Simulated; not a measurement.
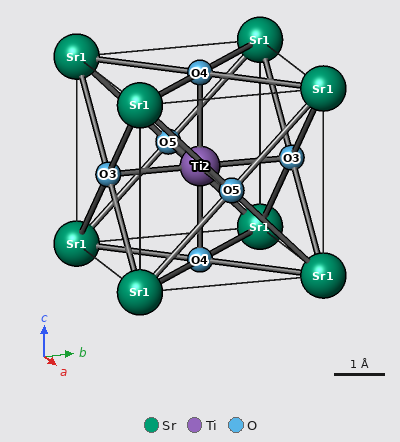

Fig. 1: The structure (ball-and-stick view of the cell of the calculation, seen slightly off an axis; atoms are numbered from 1 in the order of the input).

**Single-point calculation of SrTiO₃**

- system: SrTiO₃ (Pm-3m, 5 atoms in the cell)
- method: DFT PBE, scalar-relativistic, plane waves, PAW, no spin polarisation

The structure derives from a Materials Project entry. It belongs to a series of runs on one base structure; here: band edges sought over the zone. Figures and captions count atoms from 1; the log counts them from 0 in places.

**What the program printed**
```
Engine: dft, aarch64-unknown-linux-gnu
Pseudopotentials: kind: paw
Pseudopotential: Sr, paw, valence charge 10, recommended cutoff 420 eV (normal), Sr.paw
Pseudopotential: Ti, paw, valence charge 12, recommended cutoff 420 eV (normal), Ti.paw
Pseudopotential: O, paw, valence charge 6, recommended cutoff 420 eV (normal), O.paw
Functional definition: PBE
  parameter kappa = 0.804
  parameter beta = 0.06672455060314922
  exchange = pbe_x(kappa = kappa, mu = beta*pi^2/3)
  correlation = pbe_c(beta = beta)
Crystal: 5 atoms, lattice volume = 60.997 Å³
Basis set: ecut = 420 eV, 1213 PW (Γ), exchange–correlation on 54×54×54 points (8 copies of the dense FFT grid, shifted against one another)
Bands: 25, of which v1, the nominal top of the filled ones, is band 20 counted from 1 (19 counted from 0)
Symmetry: 48 space group operations
Space group: Pm-3m (ITA 221), of the structure as read, at distance tolerance 3.9e-5 Å
k-points: 20 of 216
Non-local potential: Sr, projectors of the file, l = 0: 3, l = 1: 2, l = 2: 2
Non-local potential: Ti, projectors of the file, l = 0: 3, l = 1: 2, l = 2: 3, l = 3: 1
Non-local potential: O, projectors of the file, l = 0: 2, l = 1: 2, l = 2: 1
PAW form: soft (Blöchl's): semilocal exchange-correlation on the pseudo side does not see the compensation charge
PAW one-centre angular grid: Sr, 110 points (default); XC on 64 Gauss nodes
PAW one-centre angular grid: Ti, 590 points (default); XC on 64 Gauss nodes
PAW one-centre angular grid: O, 110 points (default); XC on 64 Gauss nodes
Initial density: superposition of atomic densities (neutral atoms: chi_scale 0, normalization atom), corrected by the library's trained network
Initial wavefunctions: pseudopotential atomic-orbital guess
Functional: x = pbe(κ = 0.804, μ = 0.2195149727645171), c = pbe(β = 0.06672455060314922)
SCF iter   1: F=—  HF=-7754.485174 eV  |F-HF|=—  |Δ(HF+E_count)|=         —  Δρ=1.95e-3  dr2=1.39e-3  ethr=1.77e-3  ⟨swp⟩=7.5  Hψ=2682  notcnv=0
preconditioner: auto → Resta (q_TF=auto, 2.543 Å⁻¹)  ε∞=5.6  [insulator: Δε(μ)=1.822 eV  Ē_g=12.079 eV  σ=0.020 eV  W_gap=1.00  n_scr=18 (ndim 8)  ℏωp=26.0 eV  f_vac=0.000  D(μ)=0.00/eV (n_scr^D=0)  ε∞_Penn≈5.6]
SCF iter   2: F=—  HF=-7754.487558 eV  |F-HF|=—  |Δ(HF+E_count)|=   2.38e-3  Δρ=8.84e-4  dr2=2.16e-4  ethr=3.47e-6  ⟨swp⟩=3.1  Hψ=1096  notcnv=0  defer=9
SCF iter   3: F=—  HF=-7754.487688 eV  |F-HF|=—  |Δ(HF+E_count)|=   1.29e-4  Δρ=2.06e-4  dr2=1.82e-5  ethr=5.39e-7  ⟨swp⟩=2.5  Hψ=720  notcnv=0  defer=12
SCF iter   4: F=—  HF=-7754.487047 eV  |F-HF|=—  |Δ(HF+E_count)|=   6.40e-4  Δρ=6.30e-5  dr2=3.09e-6  ethr=4.54e-8  ⟨swp⟩=2.0  Hψ=862  notcnv=0  defer=11
SCF iter   5: F=—  HF=-7754.487047 eV  |F-HF|=—  |Δ(HF+E_count)|=   2.36e-7  Δρ=2.28e-5  dr2=4.82e-7  ethr=7.71e-9  ⟨swp⟩=1.9  Hψ=513  notcnv=0  defer=11
SCF iter   6: F=-7754.487047 eV  HF=-7754.487047 eV  |F-HF|=2.72e-8  |Δ(HF+E_count)|=   5.07e-8  Δρ=5.02e-6  dr2=3.55e-8  ethr=2.50e-10  ⟨swp⟩=8.8  Hψ=2300  notcnv=0
SCF 1 converged in 6 iterations: F = -7754.487047 eV  dr2 = 3.55e-8
  greatest PAW one-centre occupation: 0.999 electrons in one spin orbital (limit 2), on the Ti atom at site 1 (counted from 0), in its partial waves of l = 0
NSCF: frozen V_eff on 20 k-points
NSCF: frozen V_eff on 20 k-points
NSCF: frozen V_eff on 20 k-points
NSCF: frozen V_eff on 20 k-points
NSCF: frozen V_eff on 4 k-points
NSCF: frozen V_eff on 6 k-points
NSCF: frozen V_eff on 6 k-points
NSCF: frozen V_eff on 6 k-points
NSCF: frozen V_eff on 6 k-points
NSCF: frozen V_eff on 3 k-points
NSCF: frozen V_eff on 3 k-points
SCF converged after 6 iterations
Free energy (F): -7754.487047 eV
Harris-Foulkes:  -7754.487047 eV  (|F-HF|=2.72e-8)
Internal energy: -7754.487047 eV  (E = F + TS)
E sigma→0 (E₀):  -7754.487047 eV
Fermi energy:    10.579529 eV
--- Per-component energies (eV) ---
  E_band       = -218.273120
  E_kinetic    = 1045.747394
  E_local      = -2414.611593  (includes V_loc(G=0)·N_el)
  E_nonlocal   = 347.836591
  E_hartree    = 844.077957
  E_xc         = -495.949362
  E_vxc        = -571.535673  (∫ρ·V_xc dr)
  E_paw        = -4213.382299  (= ΣΔE_a)
  E_vpaw       = -313.869064  (= ΣTr[D̂ρ^β])
  E_aug_tail   = 0.007474  (compensation charges beyond the density's cutoff)
  E_ewald      = -2868.213209
  E_smearing   = -0.000000  (= −TS)
  E_closure    = -0.000000  (closes the sum)
  Σ components = -7754.487047   (vs F -7754.487047, Δ=0.00e0)
--- Forces (eV/Å), atoms counted from 1 ---
  atom   1  Sr    -0.00000000    -0.00000000    -0.00000000
  atom   2  Ti    -0.00000000    -0.00000000    -0.00000000
  atom   3  O      0.00000000    -0.00000000    -0.00000000
  atom   4  O     -0.00000000     0.00000000    -0.00000000
  atom   5  O      0.00000000     0.00000000    -0.00000000
  max |Σ_I F_I| component: 1.81e-29 eV/Å
--- Stress (GPa, compression-positive) ---
        0.005315       0.000000       0.000000
        0.000000       0.005315      -0.000000
        0.000000       0.000000       0.005315
  P = ⅓ Tr σ = 0.0053 GPa (0.053 kbar)
--- Band table (eV; the first three rows and the last of 20) ---
  k-point 0: bands = ["-46.8352", "-23.1296", "-23.0802", "-23.0802", "-23.0802", "-7.6714", "-6.7086", "-6.7086", "-5.1171", "-5.1171", "-5.1171", "6.8672", "6.8672", "6.8672", "8.5274", "8.5274", "8.5274", "9.3006", "9.3006", "9.3006", "11.4998", "11.4998", "11.4998", "13.8358", "13.8358"]
  k-point 1: bands = ["-46.8349", "-23.1636", "-23.0796", "-23.0796", "-23.0566", "-7.6860", "-6.7072", "-6.6995", "-5.1064", "-5.1064", "-4.9526", "6.5275", "6.8554", "6.8554", "8.2009", "8.2009", "8.3103", "8.5658", "9.1569", "9.1569", "11.5372", "12.0485", "12.0485", "13.8392", "14.5572"]
  k-point 2: bands = ["-46.8343", "-23.2097", "-23.0782", "-23.0782", "-23.0312", "-7.7965", "-6.6813", "-6.5480", "-5.0848", "-5.0848", "-4.6825", "5.8048", "6.8511", "6.8511", "7.5894", "7.6389", "7.6389", "7.9298", "8.9964", "8.9964", "11.6145", "12.9391", "12.9391", "13.8441", "15.5602"]
  k-point 19: bands = ["-46.8319", "-23.1375", "-23.1375", "-23.1375", "-23.0753", "-6.3862", "-6.3862", "-6.3862", "-5.3591", "-5.3591", "-5.3591", "5.0879", "5.5857", "5.5857", "6.0056", "6.0056", "6.0056", "9.6592", "9.6592", "9.6592", "13.9958", "13.9958", "13.9958", "16.5426", "16.5426"]
```

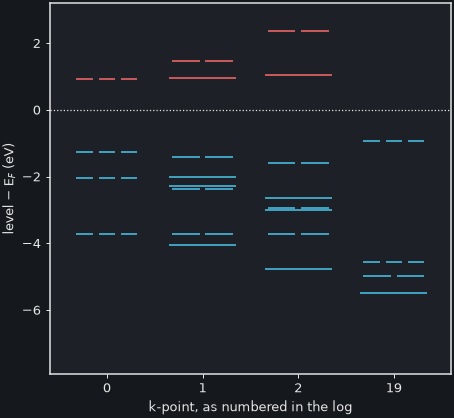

Fig. 2: Kohn–Sham levels near the Fermi level (dotted) at the few k-points that the log prints; levels within 0.02 eV of each other stand side by side. Among these points the highest filled and lowest empty levels are 1.84 eV apart, which is the gap on the mesh.

This output came from the following input.

**Input file**
```yaml
crystal:
  lattice:
    - [3.9364351354, 0.0, 0.0]
    - [0.0, 3.9364351354, 0.0]
    - [0.0, 0.0, 3.9364351354]
  atoms:
    - { symbol: Sr, position: [0.0, 0.0, 0.0] }
    - { symbol: Ti, position: [0.5, 0.5, 0.5] }
    - { symbol: O, position: [0.5, 0.0, 0.5] }
    - { symbol: O, position: [0.5, 0.5, 0.0] }
    - { symbol: O, position: [0.0, 0.5, 0.5] }
basis:
  ecutwfc: 420
  xc_grid: 2
kpoints:
  mp_grid: { grid: [6, 6, 6] }
  band_path: { path: [VBM, CBM], npoints: 2 }
hamiltonian:
  xc: pbe
scf:
  occupations: { method: gaussian, width: 0.02 }
output:
  forces: true
  stress: true
  eigenvalues: true
```

Run as:
```bash
dft run input.yaml --threads 8 --pin off --max-ram 16384MiB --backend cpu --events-out ev --progress --plain --runs-dir out
```

**Results in brief**

```tsv
quantity	value
outcome	converged
space group (tolerance 0.01 Å)	Pm-3m (221)
electrons treated	40
free energy	−7754.4870 eV
Fermi energy	10.580 eV
gap on the k-point mesh	1.84 eV
gap on the band path	1.84 eV
pressure	0.01 GPa
largest force (length of the vector)	under 0.001 eV/Å
hardware	8 threads of Arm Neoverse V1, 24 GiB of memory available, shared host
wall time	1.4 s (CPU time 7.4 s)
peak memory	0.39 GiB
```
